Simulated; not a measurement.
# BN: projected density of states

BN, hexagonal, space group P6₃/mmc (No. 194), with a = 2.498 Å and c = 6.636 Å. Calculated with the PBE functional (a plane-wave cutoff of 420 eV and 12 × 12 × 4 k-points); the density of states was taken on 24 × 24 × 8 k-points. Zero is the top of the valence band.

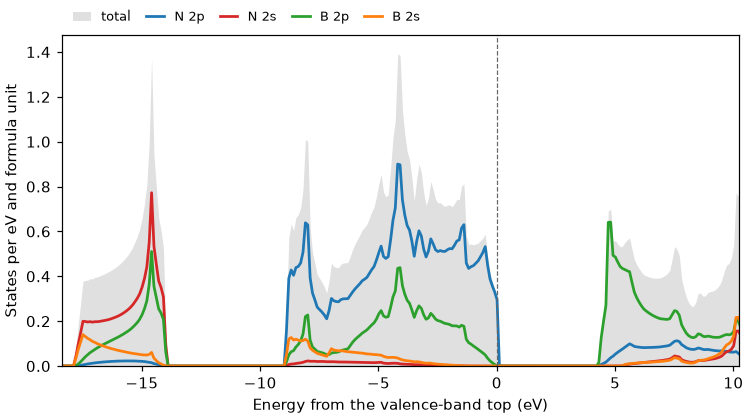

The uppermost 1 eV of the filled states is mostly N 2p (90 %). A gap of 4.3 eV follows; the lowest empty states (up to 1.5 eV above the edge) are mainly B 2p (84 %) with N 2p (11 %). On a band path, which meets the edges better than this mesh, the gap is 4.2 eV. Two groups of filled states stand apart in the plot, 5.1 eV from each other: 6 electrons per formula unit between −8.9 and 0.0 eV (N 2p leads) and 2 electrons per formula unit between −17.8 and −14.0 eV (N 2s leads).

PBE as a rule gives too small a gap.

Run time: 10 s on 2 threads of AMD EPYC 7R43 (Zen 3), shared host (SCF, bands and DOS, PBE, BN, 4 atoms, k-mesh 12×12×4, cutoff 420 eV, dense mesh 24×24×8).
